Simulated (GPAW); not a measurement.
## A GW chain in GPAW: BiTeI (P3m1)

Wanted: ground state, empty states, screening and self-energy for BiTeI (P3m1).

Calculated with GPAW 26.7.0; LDA and many-body steps on it, plane waves.

**The experiments to reproduce.**

- Gap 0.38 eV: onset of interband transitions in optical conductivity (n-type crystal, Fermi level in conduction band); infrared reflectance, Kramers-Kronig; bulk crystal (single crystal, n-type about 5e19 cm-3) (“Temperature dependent infrared spectroscopy of the Rashba spin-splitting semiconductor BiTeI”, 2012, arxiv:1209.1656).

Report form: the programs' logs are mostly left out.

## 1. Starting point

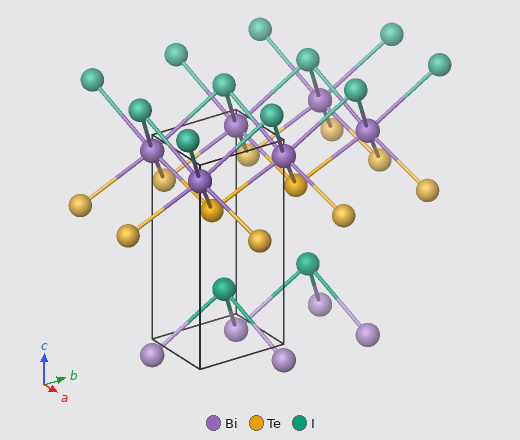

The cell as given, slightly off an axis (bismuth purple, tellurium orange, iodine teal). 1×2×1 cells are drawn. Some periodic images of atoms are drawn too.

The lattice is a measured one from papers, the positions are the Materials Project's; both are kept fixed. Spin-orbit coupling is left out unless a step names it.

## 2. Ground state

This step: GPAW 26.7.0; DFT, LDA, plane waves, PAW.

The ground-state density comes first.

run.py

```python
import json
import numpy as np
from gpaw.mpi import world
from ase import Atoms
from gpaw import GPAW, PW, FermiDirac

atoms = Atoms(['Bi', 'Te', 'I'],
    cell=[[4.3391000984, -0.0000000228, 0.0000000000],
      [-2.1695500294, 3.7577709262, 0.0000000000],
      [0.0000000000, 0.0000000000, 6.8540000000]],
    scaled_positions=[[0.0000000000, 0.0000000000, 0.9213350900],
      [0.6666666667, 0.3333333333, 0.6868790400],
      [0.3333333333, 0.6666666667, 0.2110858600]],
    pbc=(True, True, True))
calc = GPAW(mode=PW(450),
    xc='LDA',
    kpts={'size': (6, 6, 4), 'gamma': True},
    occupations=FermiDirac(0.001),
    nbands=-7,
    convergence={'density': 1e-6, 'bands': -3},
    maxiter=100,
    txt='gs.txt')
atoms.calc = calc
res = {'energy': atoms.get_potential_energy()}
kpts = calc.get_ibz_k_points()
res['kpts'] = kpts
res['eigenvalues'] = [calc.get_eigenvalues(kpt=k) for k in range(len(kpts))]
res['n_electrons'] = calc.get_number_of_electrons()
calc.write('gs.gpw')

if world.rank == 0:
    with open('result.json', 'w') as f:
        json.dump(res, f, default=lambda x: x.tolist())
```

Command:

```bash
mpirun -n 8 gpaw python run.py
```

It took 5.5 s on 8 MPI ranks of Arm Neoverse V2, shared host; peak memory 1.4 GiB.

This step gave:

```
total energy               : -12.21 eV
gap                        : 1.111 eV
k of the valence top       : 0.1667, 0, 0.25
k of the conduction bottom : 0, 0, 0.5
least direct gap           : 1.197 eV
```

The gap is indirect, with the least direct gap 0.09 eV higher.

## 3. Bands along the symmetry lines

Levels along a band path, at the cheap level, show where the edges lie and whether the meshes to come will hold them.

run.py

```python
import json
import numpy as np
from gpaw.mpi import world
from gpaw import GPAW

path = [[0.000000, 0.000000, 0.000000],
    [0.062500, 0.000000, 0.000000],
    [0.125000, 0.000000, 0.000000],
    [0.187500, 0.000000, 0.000000],
    [0.250000, 0.000000, 0.000000],
    [0.312500, 0.000000, 0.000000],
    [0.375000, 0.000000, 0.000000],
    [0.437500, 0.000000, 0.000000],
    [0.500000, 0.000000, 0.000000],
    [0.479167, 0.041667, 0.000000],
    [0.458333, 0.083333, 0.000000],
    [0.437500, 0.125000, 0.000000],
    [0.416667, 0.166667, 0.000000],
    [0.395833, 0.208333, 0.000000],
    [0.375000, 0.250000, 0.000000],
    [0.354167, 0.291667, 0.000000],
    [0.333333, 0.333333, 0.000000],
    [0.291667, 0.291667, 0.000000],
    [0.250000, 0.250000, 0.000000],
    [0.208333, 0.208333, 0.000000],
    [0.166667, 0.166667, 0.000000],
    [0.125000, 0.125000, 0.000000],
    [0.083333, 0.083333, 0.000000],
    [0.041667, 0.041667, 0.000000],
    [0.000000, 0.000000, 0.000000],
    [0.000000, 0.000000, 0.062500],
    [0.000000, 0.000000, 0.125000],
    [0.000000, 0.000000, 0.187500],
    [0.000000, 0.000000, 0.250000],
    [0.000000, 0.000000, 0.312500],
    [0.000000, 0.000000, 0.375000],
    [0.000000, 0.000000, 0.437500],
    [0.000000, 0.000000, 0.500000],
    [0.062500, 0.000000, 0.500000],
    [0.125000, 0.000000, 0.500000],
    [0.187500, 0.000000, 0.500000],
    [0.250000, 0.000000, 0.500000],
    [0.312500, 0.000000, 0.500000],
    [0.375000, 0.000000, 0.500000],
    [0.437500, 0.000000, 0.500000],
    [0.500000, 0.000000, 0.500000],
    [0.479167, 0.041667, 0.500000],
    [0.458333, 0.083333, 0.500000],
    [0.437500, 0.125000, 0.500000],
    [0.416667, 0.166667, 0.500000],
    [0.395833, 0.208333, 0.500000],
    [0.375000, 0.250000, 0.500000],
    [0.354167, 0.291667, 0.500000],
    [0.333333, 0.333333, 0.500000],
    [0.291667, 0.291667, 0.500000],
    [0.250000, 0.250000, 0.500000],
    [0.208333, 0.208333, 0.500000],
    [0.166667, 0.166667, 0.500000],
    [0.125000, 0.125000, 0.500000],
    [0.083333, 0.083333, 0.500000],
    [0.041667, 0.041667, 0.500000],
    [0.000000, 0.000000, 0.500000],
    [0.500000, 0.000000, 0.500000],
    [0.500000, 0.000000, 0.437500],
    [0.500000, 0.000000, 0.375000],
    [0.500000, 0.000000, 0.312500],
    [0.500000, 0.000000, 0.250000],
    [0.500000, 0.000000, 0.187500],
    [0.500000, 0.000000, 0.125000],
    [0.500000, 0.000000, 0.062500],
    [0.500000, 0.000000, 0.000000],
    [0.333333, 0.333333, 0.500000],
    [0.333333, 0.333333, 0.437500],
    [0.333333, 0.333333, 0.375000],
    [0.333333, 0.333333, 0.312500],
    [0.333333, 0.333333, 0.250000],
    [0.333333, 0.333333, 0.187500],
    [0.333333, 0.333333, 0.125000],
    [0.333333, 0.333333, 0.062500],
    [0.333333, 0.333333, 0.000000]]
calc = GPAW('gs.gpw').fixed_density(kpts=path,
    symmetry='off',
    nbands=24,
    convergence={'bands': 20},
    txt='bands.txt')
res = {}
kpts = calc.get_ibz_k_points()
res['kpts'] = kpts
res['eigenvalues'] = [calc.get_eigenvalues(kpt=k) for k in range(len(kpts))]
res['n_electrons'] = calc.get_number_of_electrons()

if world.rank == 0:
    with open('result.json', 'w') as f:
        json.dump(res, f, default=lambda x: x.tolist())
```

Command:

```bash
mpirun -n 8 gpaw python run.py
```

It took 9.1 s on 8 MPI ranks; peak memory 1.5 GiB; 72 s of CPU time.

This step gave:

| Item | Value |
| --- | --- |
| gap | 1.081 eV |
| k of the valence top | 0.0417, 0.0417, 0.5 |
| k of the conduction bottom | 0, 0, 0.5 |
| least direct gap | 1.197 eV |

The gap is 1.081 eV, −0.030 eV from the run before at this level.

Electronic bands along the path, in eV, zero at the top of the highest filled band:

```
    point  band 11  band 12  band 13  band 14  band 15  band 16  band 17  band 18
        Γ    -1.48    -0.89    -0.89    -0.60     1.36     2.15     2.15     5.93
        M    -2.91    -2.10    -0.89    -0.53     1.69     2.87     4.23     4.40
        K    -3.24    -2.07    -1.86    -1.11     3.70     4.00     4.04     5.85
        Γ    -1.48    -0.89    -0.89    -0.60     1.36     2.15     2.15     5.93
        A    -1.55    -0.73    -0.73    -0.12     1.08     1.91     1.91     5.72
        L    -2.58    -1.63    -1.28    -1.00     2.48     2.64     3.49     4.88
        H    -3.70    -1.03    -0.75    -0.32     2.32     2.76     3.23     6.54
        A    -1.55    -0.73    -0.73    -0.12     1.08     1.91     1.91     5.72
jump to L    -2.58    -1.63    -1.28    -1.00     2.48     2.64     3.49     4.88
        M    -2.91    -2.10    -0.89    -0.53     1.69     2.87     4.23     4.40
jump to H    -3.70    -1.03    -0.75    -0.32     2.32     2.76     3.23     6.54
        K    -3.24    -2.07    -1.86    -1.11     3.70     4.00     4.04     5.85
```

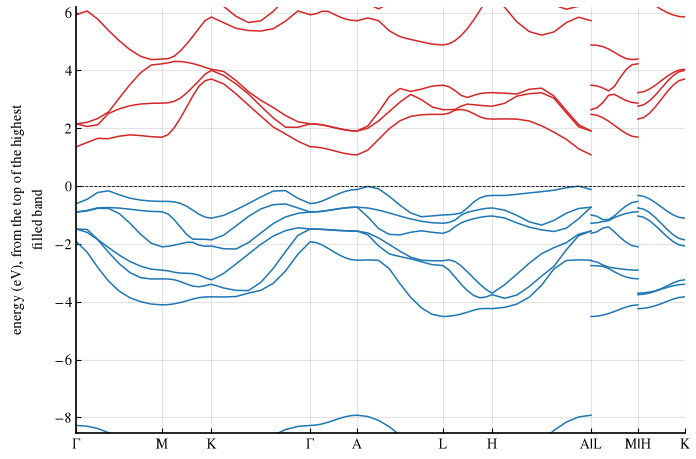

Electronic bands along the path; lines of filled and empty bands in two colours.

## 4. Empty states on the mesh, 3×3×4 mesh, 727 bands

The sums over transitions need many empty states on a uniform mesh; this step solves for them.

run.py

```python
import json
import numpy as np
from gpaw.mpi import world
from gpaw import GPAW

calc = GPAW('gs.gpw').fixed_density(kpts={'size': (3, 3, 4), 'gamma': True},
    parallel={'domain': 1, 'band': 1},
    txt='nscf.txt')
calc.diagonalize_full_hamiltonian(nbands=727)
calc.write('full.gpw', mode='all')
res = {}
kpts = calc.get_ibz_k_points()
res['kpts'] = kpts
res['eigenvalues'] = [calc.get_eigenvalues(kpt=k) for k in range(len(kpts))]
res['n_electrons'] = calc.get_number_of_electrons()

if world.rank == 0:
    with open('result.json', 'w') as f:
        json.dump(res, f, default=lambda x: x.tolist())
```

Command:

```bash
mpirun -n 8 gpaw python run.py
```

Run time: 31 s. Hardware: 8 MPI ranks; peak memory 4.5 GiB.

Numbers from this step:

```
gap                                                           : 1.197 eV
k of the valence top                                          : 0, 0, 0.5
k of the conduction bottom                                    : 0, 0, 0.5
least direct gap                                              : 1.197 eV
k points computed                                             : 10
lowest point of the top converged band, above the valence top : 187.9096 eV
```

On this mesh the gap is 1.197 eV. The earlier step found 1.111 eV, so this mesh misses an edge.

## 5. Screening and self-energy, 3×3×4 mesh, 333 bands, screening to 120 eV

G0W0 replaces the xc potential by the self-energy, built once from these orbitals. Only a window of levels is corrected, while the sums run over the empty bands that the input names.

This step: G0W0 on LDA, plane waves, PAW.

run.py

```python
import json
import numpy as np
from gpaw.mpi import world
from gpaw.response.g0w0 import G0W0

gw = G0W0('full.gpw',
    filename='gw',
    kpts=[0, 2],
    bands=(12, 16),
    ecut=120,
    nbands=333,
    integrate_gamma='WS',
    ppa=True)
gw.calculate()
res = {mode: {k: v for k, v in r.items() if k != 'sigma_eskwn'}
       for mode, r in gw.all_results.items()}

if world.rank == 0:
    with open('result.json', 'w') as f:
        json.dump(res, f, default=lambda x: x.tolist())
```

Command:

```bash
mpirun -n 8 gpaw python run.py
```

Wall time 1.7 min (8 MPI ranks); peak memory 4.3 GiB; 13 min of CPU time.

Numbers from this step:

```yaml
g0w0_gap_on_the_points_computed: 1.711 eV
least_direct_g0w0_gap_on_the_computed_points: 1.711 eV
z_at_the_valence_top: 0.7857
z_at_the_conduction_bottom: 0.7962
starting_gap_on_the_mesh: 1.197 eV
k_of_the_valence_top: 0, 0, 0.5
k_of_the_conduction_bottom: 0, 0, 0.5
```

The gap on the mesh goes from 1.20 eV to 1.71 eV, a correction of +0.51 eV. The start differs from the 1.11 eV found before because the two sample other k points.

Limits: finite bands, cutoff and mesh; no spin-orbit coupling; coarse k mesh. v1 is the top filled band, c1 the lowest empty one. Levels before and after the correction, in eV, zero at the valence-band top of each column:

|  | conduction bottom | valence top |
| --- | --- | --- |
| Kohn-Sham | 1.20 | 0.00 |
| G0W0 | 1.71 | 0.00 |

```csv
,level,energy (eV)
Kohn-Sham,(0 0 0.5) v2,-0.612
Kohn-Sham,(0 0 0.5) v1,0.000
Kohn-Sham,(0 0 0.5) c1,1.197
Kohn-Sham,(0 0 0.5) c2,2.023
G0W0,(0 0 0.5) v2,-0.869
G0W0,(0 0 0.5) v1,0.000
G0W0,(0 0 0.5) c1,1.711
G0W0,(0 0 0.5) c2,2.495
```

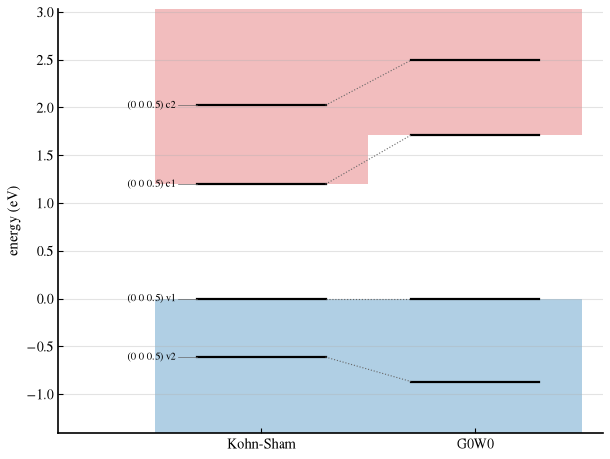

Levels before and after the correction. Shaded: valence and conduction bands.

## 6. Where the time went

Times are wall times on 8 MPI ranks of Arm Neoverse V2, shared host, good to a factor of about two.

| step | time | share | memory (GiB) |
| --- | --- | --- | --- |
| ground state | 5.5 s | 4 % | 1.4 |
| bands along the symmetry lines | 9.1 s | 6 % | 1.5 |
| empty states on the mesh | 31 s | 21 % | 4.5 |
| screening and self-energy | 1.7 min | 69 % | 4.3 |

## 7. Summary of results

```yaml
lda_gap: 1.08 eV, indirect
g0w0_gap_on_the_mesh: 1.71 eV
g0w0_gap_over_the_zone_rigid_shift: 1.60 eV
gw_settings: 3×3×4 mesh, 333 bands, screening to 120 eV, Godby-Needs plasmon pole
known_limits: not at the basis limit; no spin-orbit coupling; coarse k mesh
```

In words: G0W0 moves the gap on the mesh from 1.20 eV to 1.71 eV (+0.51 eV), with Z of 0.79 and 0.80 at the edges. The mesh misses the band edges by 0.12 eV in all; a rigid shift gives 1.60 eV for the zone. Only 2 of the mesh's irreducible points were corrected, so a valley elsewhere could overtake. The dearest step here is «screening and self-energy». Against experiment, by G0W0@LDA: the gap of 1.60 eV lies +1.22 eV from the measured 0.38 eV (optical, 2012). An exciton line or allowed optical edge lies below the quasiparticle gap by the binding energy; a forbidden edge can push the onset above it. The calculation has static nuclei and no excitons; a measured gap holds zero-point and thermal motion, which mostly lowers it. A miss this large is more than these effects usually give: tightly bound excitons can cover part of it, absorption edges can read low, one-shot GW can overshoot, and the runs shown don't tell these apart. Bands and cutoff are finite, so the gap is not at the basis limit. The miss can reach some tenths of an eV and take either sign; the mesh is an error of its own. These stock PAW sets were not made for GW; the filled d or f shell of I and Te lies in the frozen core, which bears on start and correction. In the G0W0 run levels were corrected at 2 k points alone, so a gap called «on the mesh» is the least over those, and an edge elsewhere would be missed. A denser mesh or path gives a starting gap of 1.08 eV: the GW mesh misses a band edge, so its gaps are not the fundamental one. The 3×3×4 mesh is coarse for this cell, which bears on the long-range parts of exchange and screening. Where an edge is built on 6p states of lead, bismuth or thallium, scalar-relativistic gaps usually stand too wide, by a few tenths to over one eV. The many-body steps are scalar-relativistic: spin-orbit coupling is not in them.

[Paths, hosts, dates, memory and timing lines, banners, echoed tables and standing remarks are left out of the program output.]

[Logs are printed without paths, hosts, clocks, repeated set-up lines and the standing remarks that a program may print on its own settings, such as how far it seeks lower states.]

[Runs of the session that timed out or met a known fault of the program may be left out.]

[Hosts, paths, dates, database ids (printed as entryN), source tags and the programs' standing remarks are cut or masked in the printed files.]
